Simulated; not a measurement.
```xyz
12
Lattice="3.1504 0.0000 -0.0002 0.0000 3.1504 0.0002 18.9029 -18.9029 18.9943" Properties=species:S:1:pos:R:3 pbc="T T T"
Mo    1.5759    1.5746    0.4998
Mo    3.1506   -0.0002    2.0750
Mo    4.7256   -1.5752    3.6494
Mo    6.3004   -3.1500    5.2246
Mo    7.8755   -4.7250    6.7991
Mo    9.4502   -6.2997    8.3743
W    11.0256   -7.8752    9.9557
W    12.6012   -9.4507   11.5484
W    14.1768  -11.0263   13.1384
W    15.7522  -12.6017   14.7299
W    17.3277  -14.1773   16.3200
W    18.9032  -15.7528   17.9126
```

Computed without spin polarisation.

Theory: DFT r2SCAN, scalar-relativistic, plane waves, PAW.

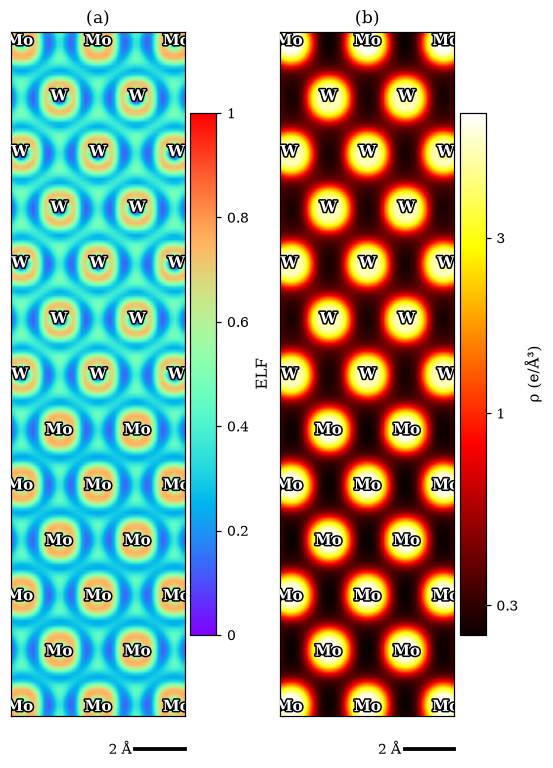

MoW (interface cell). (a) electron localisation function; (b) valence charge density (pseudo) on the (100) plane of the calculation cell.

### Read the bonding off the picture.

The section cuts through Mo and W sites.
Mo–Mo (2.73 Å): ρ is about 0.38 e/Å³ halfway; the ELF is about 0.30 at the midpoint: no shared electron pair shows on this line.
Mo–W (2.73 Å): ρ at the midpoint is about 0.4 e/Å³; the ELF is about 0.35 at the midpoint.
W–W (2.74 Å): ρ at the midpoint is about 0.42 e/Å³; the ELF is about 0.40 at the midpoint.
Between the atoms the lowest density in this plane is 0.25 e/Å³.
The features right at Mo and W lie inside the PAW spheres, where the map follows smoothed inner orbitals and isn't to be read closely.

Run time: the r2SCAN cell relaxation behind this (12 atoms in its input) took 3.3 min (wall time) on 4 threads of AMD EPYC 7R43 (Zen 3), with a peak memory of 2.1 GiB. Command: `dft run input.yaml --threads 4 --pin off --max-ram 10240MiB --backend cpu --events-out ev --progress --plain --runs-dir out`. The host was shared, and the program was a development build.
